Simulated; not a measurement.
**Two runs on SiC**

System: SiC (P-6m2, 2 atoms in the cell).
Method of run 1: DFT PBE, scalar-relativistic, plane waves, PAW, spin-polarised.

The structure was made by a generator, so it may or may not be a known phase. Text and figures count atoms from 1; the logs count them from 0 in places.

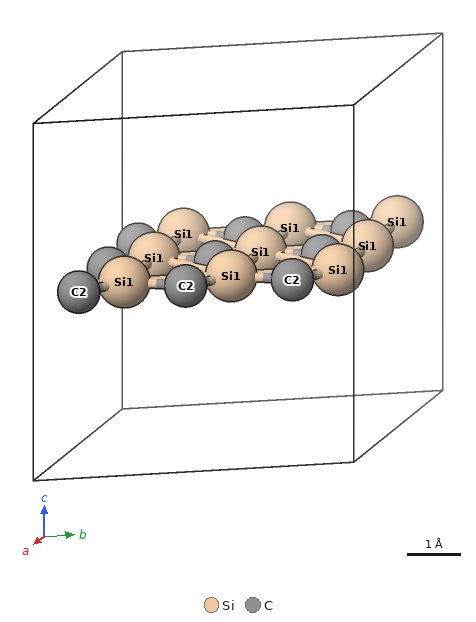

**Figure 1.** The structure (ball-and-stick view of the 3 × 3 repeat of the cell, with the vacuum cut short, seen slightly off an axis; atoms are numbered from 1 in the order of the input). Near neighbours in the crystal (not all of them lie inside the picture): Si has 3 C at 1.21 Å and 6 Si at 2.10 Å; C has 3 Si at 1.21 Å.

### The input, run 1
```yaml
crystal:
  lattice:
    - [2.10444031, 0.0, 0.0]
    - [-1.05222015, 1.82249877, 0.0]
    - [0.0, 0.0, 7.3031734]
  atoms:
    - { symbol: Si, position: [0.33333333, 0.66666667, 0.0] }
    - { symbol: C, position: [0.66666667, 0.33333333, 0.0], spin: 1.0 }
basis:
  ecutwfc: 420
kpoints:
  mp_grid: { grid: [12, 12, 4] }
hamiltonian:
  xc: pbe
scf:
  occupations: { method: gaussian, width: 0.1 }
  lower_state_search: "off"
output:
  forces: true
  stress: true
  eigenvalues: true
  populations: true
magnetization:
  spin_polarized: true
```

Command:
```bash
dft run input.yaml --threads 1 --pin off --max-ram 2560MiB --backend cpu --events-out ev --progress --plain --runs-dir out
```

Hardware: 1 thread of Intel Xeon @ 2.70GHz, 189 GiB of memory available, shared host.

### Output, shortened to warnings, some set-up lines, iterations and results (run 1)
```
WARN: the starting moments were not kept: the SCF closed with an absolute magnetisation of 5.9e-7 μB, where they sum to 1 μB in size (1 site). That is at most 0.1 of that sum. Measured as dr2_m measures the in/out step, that magnetisation stands 4.3e-14 eV from none, at or under the dr2_threshold of 1.0e-7 eV: it is no larger than a step whose dr2_m would equal this threshold. The system may hold …
Basis set: ecut = 420 eV, 589 PW (Γ), exchange–correlation on 30×30×100 points (8 copies of the dense FFT grid, shifted against one another)
Symmetry: 12 space group operations
k-points: 57 of 576 (time reversal used)
Initial density: superposition of atomic densities (neutral atoms: chi_scale 0, normalization atom)
[...]
SCF iter   1: F=—  HF=-869.539520 eV  |F-HF|=—  |Δ(HF+E_count)|=         —  Δρ=2.11e-1 (↑1.62e-1 ↓2.11e-1)  dr2=3.86e1  dr2_m=3.73e-1  M=0.000 μB ∫|m|=0.058 μB  β_m=0.30  …
SCF iter   2: F=—  HF=-856.085546 eV  |F-HF|=—  |Δ(HF+E_count)|=    1.35e1  Δρ=1.03e-1 (↑6.70e-2 ↓1.03e-1)  dr2=8.69e0  dr2_m=1.88e-1  M=0.000 μB ∫|m|=0.042 μB  β_m=0.30  …
SCF iter   3: F=—  HF=-852.611117 eV  |F-HF|=—  |Δ(HF+E_count)|=    3.47e0  Δρ=3.14e-2 (↑3.14e-2 ↓1.94e-2)  dr2=3.45e-1  dr2_m=5.65e-2  M=0.085 μB ∫|m|=0.102 μB  β_m=0.30  …
SCF iter   4: F=—  HF=-852.604843 eV  |F-HF|=—  |Δ(HF+E_count)|=   6.27e-3  Δρ=2.42e-2 (↑1.37e-2 ↓2.42e-2)  dr2=1.97e-1  dr2_m=5.47e-2  M=0.000 μB ∫|m|=0.028 μB  β_m=0.30  …
SCF iter   5: F=—  HF=-852.562565 eV  |F-HF|=—  |Δ(HF+E_count)|=   4.23e-2  Δρ=1.22e-2 (↑8.60e-3 ↓1.22e-2)  dr2=1.60e-2  dr2_m=2.54e-2  M=0.008 μB ∫|m|=0.026 μB  β_m=0.30  …
[... 6 lines ...]
SCF iter  12: F=—  HF=-852.575805 eV  |F-HF|=—  |Δ(HF+E_count)|=   3.57e-5  Δρ=2.09e-5 (↑2.09e-5 ↓9.89e-6)  dr2=1.35e-7  dr2_m=5.47e-8  M=-0.000 μB ∫|m|=0.000 μB  β_m=0.73  …
SCF iter  13: F=-852.575805 eV  HF=-852.575805 eV  |F-HF|=2.02e-9  |Δ(HF+E_count)|=   7.96e-8  Δρ=2.40e-6 (↑2.40e-6 ↓2.09e-6)  dr2=2.50e-10  dr2_m=1.16e-9  M=0.000 μB …
SCF iter  14: F=-852.575805 eV  HF=-852.575805 eV  |F-HF|=1.46e-11  |Δ(HF+E_count)|=   2.16e-9  Δρ=4.97e-7 (↑3.87e-7 ↓4.97e-7)  dr2=2.92e-11  dr2_m=4.42e-11  M=-0.000 μB …
SCF iter  15: F=-852.575805 eV  HF=-852.575805 eV  |F-HF|=7.96e-12  |Δ(HF+E_count)|=  5.78e-11  Δρ=5.81e-8 (↑5.77e-8 ↓5.81e-8)  dr2=7.34e-12  dr2_m=5.13e-13  M=0.000 μB …
SCF 1 converged in 15 iterations: F = -852.575805 eV  dr2 = 7.34e-12
SCF converged after 15 iterations
Magnetization: 0.0000 μB (4.0000 up, 4.0000 down)
Absolute magnetization: 0.0000 μB (∫|ρ↑−ρ↓|, with the PAW one-centre terms)
Spin contamination: 0.0000 ħ² per cell (⟨S²⟩ above its minimum at these occupations)
Per-site moments (μB) at R_I (Å): [(4.7057677879498004e-9, 0.5011871616410999), (-5.179981605238591e-8, 0.5011871616410999)]
Free energy (F): -852.575805 eV
Harris-Foulkes:  -852.575805 eV  (|F-HF|=7.96e-12)
Internal energy: -852.573523 eV  (E = F + TS)
E sigma→0 (E₀):  -852.574664 eV
Entropy (-TS):   -0.002282 eV (-1.141 meV/atom)
Fermi energy:    5.997794 eV
--- Per-component energies (eV) ---
  E_band       = -12.016616
  E_kinetic    = 210.554807
  E_local      = -1235.390054  (includes V_loc(G=0)·N_el)
  E_nonlocal   = 96.640908
  E_hartree    = 535.167708
  E_xc         = -125.813793
  E_vxc        = -134.153848  (∫ρ·V_xc dr)
  E_paw        = -622.441160  (= ΣΔE_a)
  E_vpaw       = -20.003990  (= ΣTr[D̂ρ^β])
  E_aug_tail   = 0.000024  (compensation charges beyond the density's cutoff)
  E_ewald      = 288.708038
  E_smearing   = -0.002282  (= −TS)
  E_closure    = -0.000000  (closes the sum)
  Σ components = -852.575805   (vs F -852.575805, Δ=0.00e0)
--- Forces (eV/Å), atoms counted from 1 ---
  atom   1  Si    -0.00000000    -0.00000000     0.00000000
  atom   2  C      0.00000000     0.00000000     0.00000000
  max |Σ_I F_I| component: 1.48e-16 eV/Å
--- Stress (GPa, compression-positive) ---
      632.496988       0.000000       0.000000
        0.000000     632.496988       0.000000
        0.000000       0.000000      -0.077376
  P = ⅓ Tr σ = 421.6389 GPa (4216.389 kbar)
--- Löwdin populations: 2 sites ---
  site symbol       q [e]    m [muB]
     0     Si      1.9430     0.0000
     1      C      5.8992    -0.0000
  spilling = 0.019729 (of n_electrons = 8.000000)
```

The input of run 2 differs as follows (lines with − go, lines with + come):
```diff
-    - { symbol: C, position: [0.66666667, 0.33333333, 0.0], spin: 1.0 }
+    - { symbol: C, position: [0.66666667, 0.33333333, 0.0] }
-  populations: true
-magnetization:
-  spin_polarized: true
```

Predict how the results change.

The energy is the same within 0.01 meV per atom. The SCF takes 8 iterations against 15. On the same kind of shared host run 2 took about 0.27 times as long.

### Output, shortened to warnings, some set-up lines, iterations and results (run 2)
```
Basis set: ecut = 420 eV, 589 PW (Γ), exchange–correlation on 30×30×100 points (8 copies of the dense FFT grid, shifted against one another)
Symmetry: 12 space group operations
k-points: 57 of 576 (time reversal used)
Initial density: superposition of atomic densities (neutral atoms: chi_scale 0, normalization atom), corrected by the library's trained network
[...]
SCF iter   1: F=—  HF=-853.052093 eV  |F-HF|=—  |Δ(HF+E_count)|=         —  Δρ=7.98e-2  dr2=2.99e0  ethr=1.77e-3  ⟨swp⟩=6.7  Hψ=4558  notcnv=0
SCF iter   2: F=—  HF=-852.592698 eV  |F-HF|=—  |Δ(HF+E_count)|=   4.59e-1  Δρ=2.53e-2  dr2=1.51e-1  ethr=1.77e-3  ⟨swp⟩=3.2  Hψ=1609  notcnv=0
SCF iter   3: F=—  HF=-852.578521 eV  |F-HF|=—  |Δ(HF+E_count)|=   1.42e-2  Δρ=6.47e-3  dr2=2.34e-2  ethr=1.77e-3  ⟨swp⟩=3.8  Hψ=989  notcnv=0
SCF iter   4: F=—  HF=-852.575514 eV  |F-HF|=—  |Δ(HF+E_count)|=   3.01e-3  Δρ=1.42e-3  dr2=4.58e-4  ethr=2.92e-4  ⟨swp⟩=2.3  Hψ=869  notcnv=0
SCF iter   5: F=—  HF=-852.575702 eV  |F-HF|=—  |Δ(HF+E_count)|=   1.88e-4  Δρ=2.29e-4  dr2=1.52e-5  ethr=5.72e-6  ⟨swp⟩=2.4  Hψ=950  notcnv=0
SCF iter   6: F=—  HF=-852.575805 eV  |F-HF|=—  |Δ(HF+E_count)|=   1.03e-4  Δρ=3.23e-5  dr2=7.94e-7  ethr=1.90e-7  ⟨swp⟩=2.3  Hψ=862  notcnv=0
SCF iter   7: F=—  HF=-852.575805 eV  |F-HF|=—  |Δ(HF+E_count)|=   5.44e-7  Δρ=1.96e-5  dr2=5.91e-7  ethr=1.25e-9  ⟨swp⟩=8.8  Hψ=3184  notcnv=0
SCF iter   8: F=-852.575805 eV  HF=-852.575805 eV  |F-HF|=3.18e-9  |Δ(HF+E_count)|=   1.73e-8  Δρ=2.57e-6  dr2=9.06e-9  ethr=1.25e-9  ⟨swp⟩=5.9  Hψ=2664  notcnv=0
SCF 1 converged in 8 iterations: F = -852.575805 eV  dr2 = 9.06e-9
SCF converged after 8 iterations
Free energy (F): -852.575805 eV
Harris-Foulkes:  -852.575805 eV  (|F-HF|=3.18e-9)
Internal energy: -852.573523 eV  (E = F + TS)
E sigma→0 (E₀):  -852.574664 eV
Entropy (-TS):   -0.002282 eV (-1.141 meV/atom)
Fermi energy:    5.998096 eV
--- Per-component energies (eV) ---
  E_band       = -12.014258
  E_kinetic    = 210.554302
  E_local      = -1235.387760  (includes V_loc(G=0)·N_el)
  E_nonlocal   = 96.640717
  E_hartree    = 535.165903
  E_xc         = -125.813651
  E_vxc        = -134.153669  (∫ρ·V_xc dr)
  E_paw        = -622.441096  (= ΣΔE_a)
  E_vpaw       = -20.003929  (= ΣTr[D̂ρ^β])
  E_aug_tail   = 0.000024  (compensation charges beyond the density's cutoff)
  E_ewald      = 288.708038
  E_smearing   = -0.002282  (= −TS)
  E_closure    = -0.000000  (closes the sum)
  Σ components = -852.575805   (vs F -852.575805, Δ=0.00e0)
--- Forces (eV/Å), atoms counted from 1 ---
  atom   1  Si    -0.00000000    -0.00000000     0.00000000
  atom   2  C      0.00000000     0.00000000     0.00000000
  max |Σ_I F_I| component: 1.48e-16 eV/Å
--- Stress (GPa, compression-positive) ---
      632.497980       0.000000       0.000000
        0.000000     632.497980       0.000000
        0.000000       0.000000      -0.075573
  P = ⅓ Tr σ = 421.6401 GPa (4216.401 kbar)
```

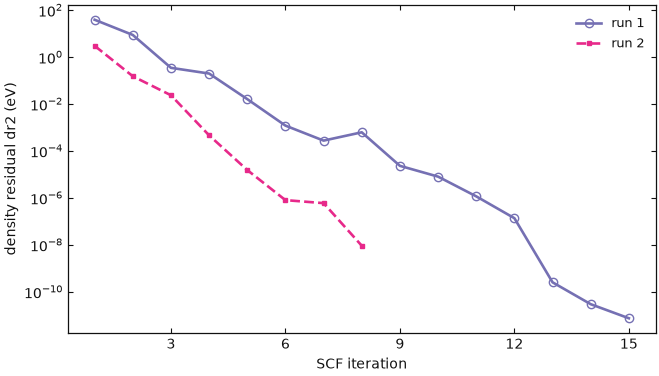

**Figure 2.** Convergence of the two runs: density residual dr2 against the SCF iteration. Run 1 takes 15 iterations in all, and run 2 takes 8.

### The two runs side by side

```csv
quantity,run 1,run 2
outcome,converged,converged
free energy per atom (eV),−426.2879,−426.2879
"energy per atom, smearing taken to zero (eV)",−426.2873,−426.2873
gap on the mesh (eV),0.00,0.00
net moment of the cell (μB),0.00,–
absolute moment of the cell (μB),0.00,–
pressure (GPa),421.64,421.64
largest force (eV/Å),0.000,0.000
SCF iterations,15,8
irreducible k-points,57,57
plane waves at Γ,589,589
wall time (shared host),13 s,3.4 s
```

For run 1: Warnings: some starting moments were not kept.
